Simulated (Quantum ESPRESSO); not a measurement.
# Bands of Na₂S along high-symmetry lines

Na₂S in the cubic space group Fm3̄m, with a = 6.547 Å. The bands below were computed with PBE in Quantum ESPRESSO (a plane-wave cutoff of 544 eV and 8 × 8 × 8 k-points). Zero is the top of the valence band.

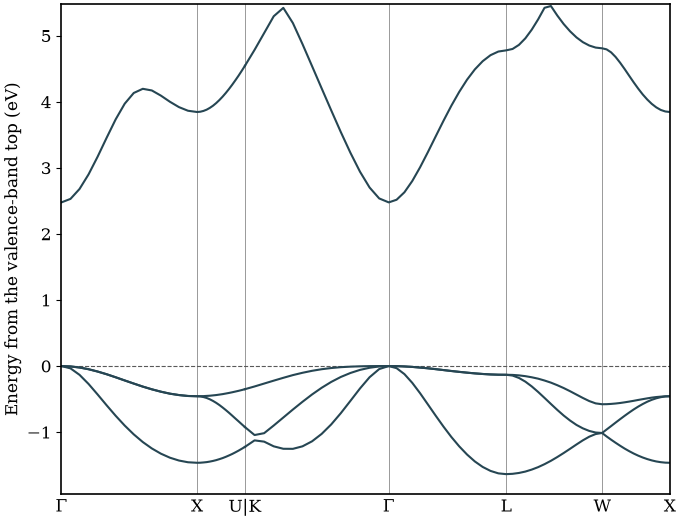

**Where on the path does the valence band peak?** At Γ.

**Where does the lowest empty state lie?** At Γ.

**Is the gap on this path direct, and how large is it?** Direct, 2.48 eV.

PBE as a rule gives too small a gap, so the measured one is probably larger.

Measured cost of this study's runs, whether or not they are used above (Quantum ESPRESSO's pw.x, PBE, Na2S, 3 atoms, cutoff 544.2 eV), all on 4 MPI ranks of Arm Neoverse V2, shared host:

| run | k-mesh | wall time |
| --- | --- | --- |
| SCF | 8×8×8 | 6.6 s |
| bands at fixed density | – | 13 s |

Each time is that of one step. Some steps read the files of earlier runs, which need not all be listed here.

[This study's Quantum ESPRESSO runs used version 7.5.]
